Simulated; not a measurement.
# LaB₆: reflectivity from infrared to ultraviolet

LaB₆ in the cubic space group Pm3̄m; a = 4.157 Å. The run used PBE, from independent transitions between the bands, on a mesh of 8 × 8 × 8 k-points. The carriers enter as a Drude term with a damping of 0.05 eV, which is set by hand.

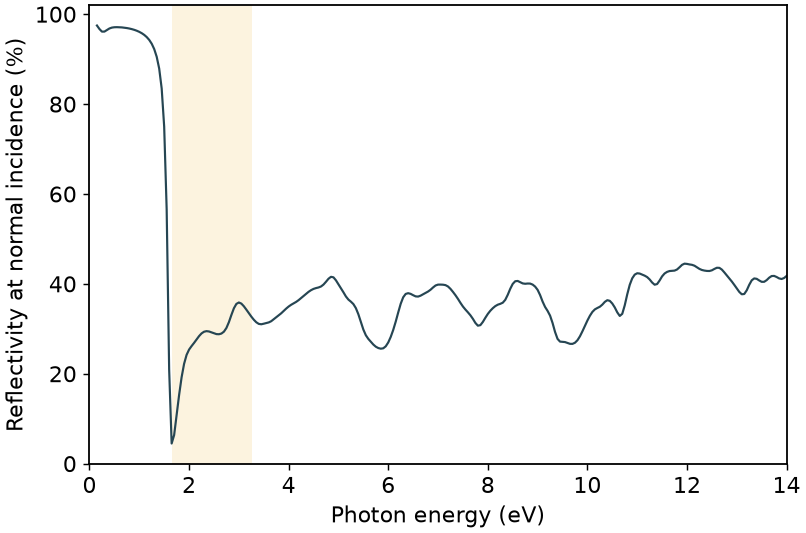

At 0.5 eV the metal reflects 97 % of the light. Within the visible range (shaded) the value runs between 5 and 36 %. Reflectivity falls under one half at 1.6 eV. The carriers alone would have a plasma energy of 5.3 eV; transitions between bands shape the curve as well.

Local fields are left out.

Unless a measurement is named, the values are calculated.

Cost of the run (SCF and optical response, PBE, LaB6, 7 atoms, k-mesh 6×6×6, cutoff 420 eV, dense mesh 8×8×8): 1.8 min of wall time on 4 threads of AMD EPYC (Zen 3), shared host.
